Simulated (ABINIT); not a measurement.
# WO3 (Pm-3m): G0W0 with ABINIT, start to end, part 3 of 3

How does a plane-wave GW calculation on WO3 (Pm-3m) run from the first input to the gap?

ABINIT 10.8.3; LDA and many-body steps on it, plane waves. Known limits of the many-body steps: not at the basis limit; no spin-orbit coupling; coarse k mesh.

So far. Step 4 (Empty states on the mesh, 4×4×4 mesh, 213 bands): On this mesh the gap is 0.538 eV. Step 5 (Screening, 4×4×4 mesh, 205 bands, screening to 179.6 eV): Local fields lower ε∞ by 4 %. On a Γ-centred mesh this coarse the value itself is usually too large, while a short band sum pulls it down.

## Step 6: Self-energy, 4×4×4 mesh, 205 bands, screening to 179.6 eV

The self-energy is evaluated for the states that the input lists, and the levels follow from it, in one-shot runs by the linearised quasiparticle equation.

This step: G0W0 on LDA, plane waves, norm-conserving pseudopotentials.

The input, run.abi:

```
acell 3*1.0 Angstrom
rprim 
  3.806204750000 0.000000000000 0.000000000000
  0.000000000000 3.806204750000 0.000000000000
  0.000000000000 0.000000000000 3.806204750000
ntypat 2
znucl 74 8
natom 4
typat 1 2 2 2
xred 
  0.000000000000 0.000000000000 0.000000000000
  0.000000000000 0.000000000000 0.500000000000
  0.000000000000 0.500000000000 0.000000000000
  0.500000000000 0.000000000000 0.000000000000
pp_dirpath "pseudos"
pseudos "W.upf, O.upf"
ecut 36
ngkpt 4 4 4
nshiftk 1
shiftk 0 0 0
kptopt 1
chksymbreak 0
istwfk *1
occopt 1
irdwfk 1
optdriver 4
nband 205
gwcalctyp 0
ecutsigx 36
symsigma 1
nkptgw 10
kptgw 
  0.0000000000 0.0000000000 0.0000000000
  0.2500000000 0.0000000000 0.0000000000
  0.5000000000 0.0000000000 0.0000000000
  0.2500000000 0.2500000000 0.0000000000
  0.5000000000 0.2500000000 0.0000000000
  0.5000000000 0.5000000000 0.0000000000
  0.2500000000 0.2500000000 0.2500000000
  0.5000000000 0.2500000000 0.2500000000
  0.5000000000 0.5000000000 0.2500000000
  0.5000000000 0.5000000000 0.5000000000
bdgw 
  8 25
  8 25
  8 25
  8 25
  8 25
  8 25
  8 25
  8 25
  8 25
  8 25
ecuteps 6.6
irdscr 1
ppmodel 1
indata_prefix "in"
outdata_prefix "out"
tmpdata_prefix "tmp"
```

The run is started by

```sh
$ OMP_NUM_THREADS=1 mpirun -n 4 abinit run.abi > log
```

Numbers of over 12 decimals in the logs are rounded to 6 here.

The log of the run:

```text
.Version 10.8.3 of ABINIT. v10.8.2 released Aug 2026.

 Symmetries : space group Pm -3 m (#221); Bravais cP (primitive cubic)
[... echo of the input left out ...]
== DATASET  1 ==================================================================
-   mpi_nproc: 4, omp_nthreads: 1 (-1 if OMP is not activated)

--- !DatasetInfo
iteration_state: {dtset: 1, }
dimensions: {natom: 4, nkpt: 10, mband: 205, nsppol: 1, nspinor: 1, nspden: 1, mpw: 3887, }
cutoff_energies: {ecut:  36.0, pawecutdg:  -1.0, }
electrons: {nelect:   3.20000000E+01, charge:   0.00000000E+00, occopt:   1.00000000E+00, tsmear:   1.00000000E-02, }

 SIGMA: Calculation of the GW corrections

 Based on a program developped by R.W. Godby, V. Olevano, G. Onida, and L. Reining.
 Incorporated in ABINIT by V. Olevano, G.-M. Rignanese, and M. Torrent.
.Using double precision arithmetic ; gwpc =  8

[... cell and pseudopotentials left out ...]
--------------------------------------------------------------------------------

 ==== K-mesh for the wavefunctions ====
 Number of points in the irreducible wedge :    10
[... list of points left out ...]
 Together with 48 symmetry operations and time-reversal symmetry
 yields    64 points in the full Brillouin Zone.

 ==== Q-mesh for screening function ====
 Number of points in the irreducible wedge :    10
[... list of points left out ...]
 Together with 48 symmetry operations and time-reversal symmetry
 yields    64 points in the full Brillouin Zone.

 vcoul_init : cutoff-mode = AUXILIARY_FUNCTION
 q-points for optical limit:   1
     1)      0.000010    0.000020    0.000030
 setmesh: FFT mesh size selected  =    40x   40x   40
          total number of points  =        64000

 Number of electrons calculated from density =   32.0000; Expected =   32.0000
 average of density, n =  0.085996
 r_s =    1.4054
 omega_plasma =   28.2875 [eV]

 === KS Band Gaps ===
  >>>> For spin  1
   Minimum direct gap =   1.6020 [eV], located at k-point      :   0.0000  0.0000  0.0000
   Fundamental gap    =   0.5376 [eV], Top of valence bands at :   0.5000  0.5000  0.5000
                                       Bottom of conduction at :   0.0000  0.0000  0.0000
 SIGMA fundamental parameters:
 PLASMON POLE MODEL  1
 number of plane-waves for SigmaX                 3887
 number of plane-waves for SigmaC and W            305
 number of plane-waves for wavefunctions          3887
 number of bands                                   205
 number of independent spin polarizations            1
 number of spinorial components                      1
 number of k-points in IBZ                          10
 number of q-points in IBZ                          10
 number of symmetry operations                      48
 number of k-points in BZ                           64
 number of q-points in BZ                           64
 number of frequencies for dSigma/dE                 9
 frequency step for dSigma/dE [eV]                0.25
 number of omega for Sigma on real axis              0
 max omega for Sigma on real axis  [eV]           0.00
 zcut for avoiding poles [eV]                     0.10

 EPSILON^-1 parameters (SCR file):
 dimension of the eps^-1 matrix on file            305
 dimension of the eps^-1 matrix used               305
 number of plane-waves for wavefunctions          3887
 number of bands                                   205
 number of q-points in IBZ                          10
 number of frequencies                               2
 number of real frequencies                          1
 number of imag frequencies                          1

 matrix elements of self-energy operator (all in [eV])

 Perturbative Calculation

--- !SelfEnergy_ee
iteration_state: {dtset: 1, }
kpoint     : [   0.000,    0.000,    0.000, ]
spin       : 1
KS_gap     :    1.602
QP_gap     :    2.542
Delta_QP_KS:    0.940
data: !SigmaeeData |
     Band     E0 <VxcDFT>   SigX SigC(E0)      Z dSigC/dE  Sig(E)    E-E0       E
        8   0.335 -18.763 -24.490   5.194   0.743  -0.346 -19.159  -0.396  -0.061
        9   0.335 -18.763 -24.490   5.194   0.743  -0.346 -19.159  -0.396  -0.061
       10   0.335 -18.763 -24.490   5.194   0.743  -0.346 -19.159  -0.396  -0.061
       11   2.291 -19.276 -24.331   4.827   0.738  -0.355 -19.444  -0.168   2.123
       12   2.291 -19.276 -24.331   4.827   0.738  -0.355 -19.444  -0.168   2.123
       13   2.291 -19.276 -24.331   4.827   0.738  -0.355 -19.444  -0.168   2.123
       14   2.405 -20.293 -25.248   4.708   0.752  -0.330 -20.479  -0.186   2.219
       15   2.405 -20.293 -25.248   4.708   0.752  -0.330 -20.479  -0.186   2.219
       16   2.405 -20.293 -25.248   4.708   0.752  -0.330 -20.479  -0.186   2.219
       17   4.007 -16.564 -11.423  -4.199   0.802  -0.247 -15.809   0.755   4.762
[...]
--- !SelfEnergy_ee
iteration_state: {dtset: 1, }
kpoint     : [   0.250,    0.000,    0.000, ]
spin       : 1
KS_gap     :    1.659
QP_gap     :    2.596
Delta_QP_KS:    0.938
data: !SigmaeeData |
     Band     E0 <VxcDFT>   SigX SigC(E0)      Z dSigC/dE  Sig(E)    E-E0       E
[...]
--- !SelfEnergy_ee
iteration_state: {dtset: 1, }
kpoint     : [   0.500,    0.000,    0.000, ]
spin       : 1
KS_gap     :    1.677
QP_gap     :    2.617
Delta_QP_KS:    0.941
data: !SigmaeeData |
     Band     E0 <VxcDFT>   SigX SigC(E0)      Z dSigC/dE  Sig(E)    E-E0       E
[...]
--- !SelfEnergy_ee
iteration_state: {dtset: 1, }
kpoint     : [   0.250,    0.250,    0.000, ]
spin       : 1
KS_gap     :    3.244
QP_gap     :    4.184
Delta_QP_KS:    0.940
data: !SigmaeeData |
     Band     E0 <VxcDFT>   SigX SigC(E0)      Z dSigC/dE  Sig(E)    E-E0       E
[...]
--- !SelfEnergy_ee
iteration_state: {dtset: 1, }
kpoint     : [   0.500,    0.250,    0.000, ]
spin       : 1
KS_gap     :    3.176
QP_gap     :    4.121
Delta_QP_KS:    0.945
data: !SigmaeeData |
     Band     E0 <VxcDFT>   SigX SigC(E0)      Z dSigC/dE  Sig(E)    E-E0       E
[...]
--- !SelfEnergy_ee
iteration_state: {dtset: 1, }
kpoint     : [   0.500,    0.500,    0.000, ]
spin       : 1
KS_gap     :    4.095
QP_gap     :    5.109
Delta_QP_KS:    1.014
data: !SigmaeeData |
     Band     E0 <VxcDFT>   SigX SigC(E0)      Z dSigC/dE  Sig(E)    E-E0       E
[...]
--- !SelfEnergy_ee
iteration_state: {dtset: 1, }
kpoint     : [   0.250,    0.250,    0.250, ]
spin       : 1
KS_gap     :    3.869
QP_gap     :    4.826
Delta_QP_KS:    0.957
data: !SigmaeeData |
     Band     E0 <VxcDFT>   SigX SigC(E0)      Z dSigC/dE  Sig(E)    E-E0       E
[...]
--- !SelfEnergy_ee
iteration_state: {dtset: 1, }
kpoint     : [   0.500,    0.250,    0.250, ]
spin       : 1
KS_gap     :    3.923
QP_gap     :    4.905
Delta_QP_KS:    0.982
data: !SigmaeeData |
     Band     E0 <VxcDFT>   SigX SigC(E0)      Z dSigC/dE  Sig(E)    E-E0       E
[...]
--- !SelfEnergy_ee
iteration_state: {dtset: 1, }
kpoint     : [   0.500,    0.500,    0.250, ]
spin       : 1
KS_gap     :    4.615
QP_gap     :    5.636
Delta_QP_KS:    1.021
data: !SigmaeeData |
     Band     E0 <VxcDFT>   SigX SigC(E0)      Z dSigC/dE  Sig(E)    E-E0       E
[...]
--- !SelfEnergy_ee
iteration_state: {dtset: 1, }
kpoint     : [   0.500,    0.500,    0.500, ]
spin       : 1
KS_gap     :    5.462
QP_gap     :    6.520
Delta_QP_KS:    1.058
data: !SigmaeeData |
     Band     E0 <VxcDFT>   SigX SigC(E0)      Z dSigC/dE  Sig(E)    E-E0       E
[...]
21  15.953 -22.133 -13.927  -6.608   0.689  -0.452 -21.033   1.100  17.053
       22  15.953 -22.133 -13.927  -6.608   0.689  -0.452 -21.033   1.100  17.053
       23  17.140 -11.596  -5.397  -5.544   0.811  -0.233 -11.064   0.532  17.672
       24  17.140 -11.596  -5.397  -5.544   0.811  -0.233 -11.064   0.532  17.672
       25  17.140 -11.596  -5.397  -5.544   0.811  -0.233 -11.064   0.532  17.672

 New Fermi energy :        1.493745E-01 Ha ,    4.064688E+00 eV

 === QP Band Gaps ===
  >>>> For spin  1
   Minimum direct gap =   2.5425 [eV], located at k-point      :   0.0000  0.0000  0.0000
   Fundamental gap    =   1.3938 [eV], Top of valence bands at :   0.5000  0.5000  0.5000
                                       Bottom of conduction at :   0.0000  0.0000  0.0000

== END DATASET(S) ==============================================================
================================================================================

 -outvars: echo values of variables after computation  --------
           etotal      0.0000000000E+00
            nband         205
             nkpt          10
          spgroup         221
 [... the other variables as echoed above ...]

 Calculation completed.
```

Run time: 14 min. Hardware: 4 MPI ranks of Arm Neoverse V2, shared host; peak memory 1.7 GiB.

Numbers from this step:

```
G0W0 gap on the mesh                         : 1.394 eV
starting gap on the mesh                     : 0.5376 eV
k of the valence top                         : 0.5, 0.5, 0.5
k of the conduction bottom                   : 0, 0, 0
Z at the valence top                         : 0.742
Z at the conduction bottom                   : 0.802
least direct G0W0 gap on the computed points : 2.543 eV
```

The gap on the mesh goes from 0.54 eV to 1.39 eV, a correction of +0.86 eV.

Limits: finite bands, cutoff and mesh; no spin-orbit coupling; coarse k mesh. v1 is the top filled band, c1 the lowest empty one. The levels before and after the correction (eV, zero at the valence-band top of each column):

```csv
,conduction bottom,valence top
Kohn-Sham,0.54,0.00
G0W0,1.39,0.00
```

```
                         level  energy (eV)
Kohn-Sham              Γ v3-v1       -1.064
Kohn-Sham              Γ c1-c3        0.538
Kohn-Sham  (0.5 0.5 0.5) v3-v1        0.000
Kohn-Sham  (0.5 0.5 0.5) c1-c3        5.462
     G0W0              Γ v3-v1       -1.149
     G0W0              Γ c1-c3        1.394
     G0W0  (0.5 0.5 0.5) v3-v1        0.000
     G0W0  (0.5 0.5 0.5) c1-c3        6.520
```

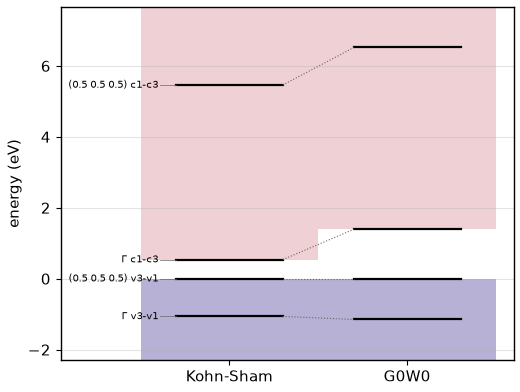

Levels before and after the correction. Shaded: valence and conduction bands.

## Step 7: Where the time went

Times are wall times on 4 MPI ranks of Arm Neoverse V2, shared host, good to a factor of about two.

| step | time | share | memory (GiB) |
| --- | --- | --- | --- |
| ground state | 18 s | 2 % | 0.31 |
| bands along the symmetry lines | 20 s | 2 % | 0.33 |
| empty states on the mesh | 2 min | 11 % | 3.4 |
| screening | 1.9 min | 10 % | 1.4 |
| self-energy | 14 min | 75 % | 1.7 |

## Step 8: Results

```
LDA gap              : 0.54 eV, indirect
G0W0 gap on the mesh : 1.39 eV
GW settings          : 4×4×4 mesh, 205 bands, screening to 179.6 eV, Godby-Needs plasmon pole
known limits         : not at the basis limit; no spin-orbit coupling; coarse k mesh
```

What this shows: G0W0 moves the gap on the mesh from 0.54 eV to 1.39 eV (+0.86 eV), with Z of 0.74 and 0.80 at the edges. Local fields lower the RPA ε∞ on this mesh from 17.27 to 16.54; a Γ-centred mesh this coarse tends to raise both, most where the direct gap is narrow, while a short band sum lowers them. The dearest step here is «self-energy». Bands and cutoff are finite, so the gap is not at the basis limit. The miss can reach some tenths of an eV and take either sign; the mesh is an error of its own. The 4×4×4 mesh is coarse for this cell, which bears on the long-range parts of exchange and screening. The many-body steps are scalar-relativistic: spin-orbit coupling is not in them.

[Paths, hosts, dates, memory and timing lines, banners, echoed tables and standing remarks are left out of the program output.]

[Logs are printed without paths, hosts, clocks, repeated set-up lines and the standing remarks that a program may print on its own settings, such as how far it seeks lower states.]

[Runs of the session that timed out or met a known fault of the program may be left out.]

[Hosts, paths, dates, database ids (printed as entryN), source tags and the programs' standing remarks are cut or masked in the printed files.]

[G0W0 gaps are taken among the corrected bands and points alone; a level outside them can change the order at an edge.]

[Where the unnamed code stands beside ABINIT at settings called matched, ABINIT's density can come from a denser mesh and the files from another edition; pairs whose starting gaps differed by over 0.03 eV were left out, so agreement reads better than it is.]
